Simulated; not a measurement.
# GdIn₅Rh: crystal structure

GdIn₅Rh, tetragonal, space group P4/mmm (No. 123), a = 4.596 Å and c = 7.419 Å. The picture shows the structure after relaxing cell and atoms with PBEsol.

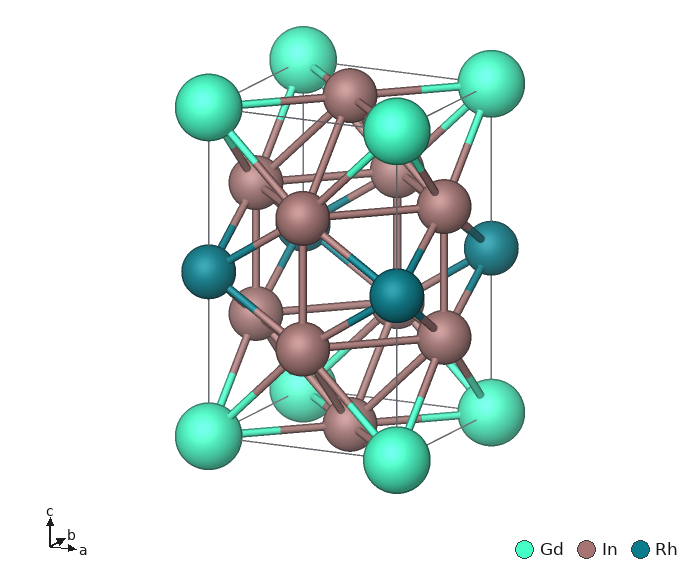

The frame is the conventional cell.

Around each Gd lie twelve In, at the corners of a cuboctahedron, 3.20–3.25 Å away. Of the 5 In atoms in the cell, 4 have seven In, two Gd and two Rh neighbours, 2.73–3.25 Å away. The other 1 has four Gd neighbours, 3.25 Å away, in a flat square. Around each Rh lie eight In, at the corners of a cube, 2.73 Å away.

With 1 formula unit in a cell of 156.7 Å³ the density is 8.84 g/cm³.

The run (cell relaxation, PBEsol, spin-polarised, GdIn5Rh, 7 atoms, k-mesh 10×10×6, cutoff 420 eV) took 4.4 min on 4 threads of Arm Neoverse V2, shared host.
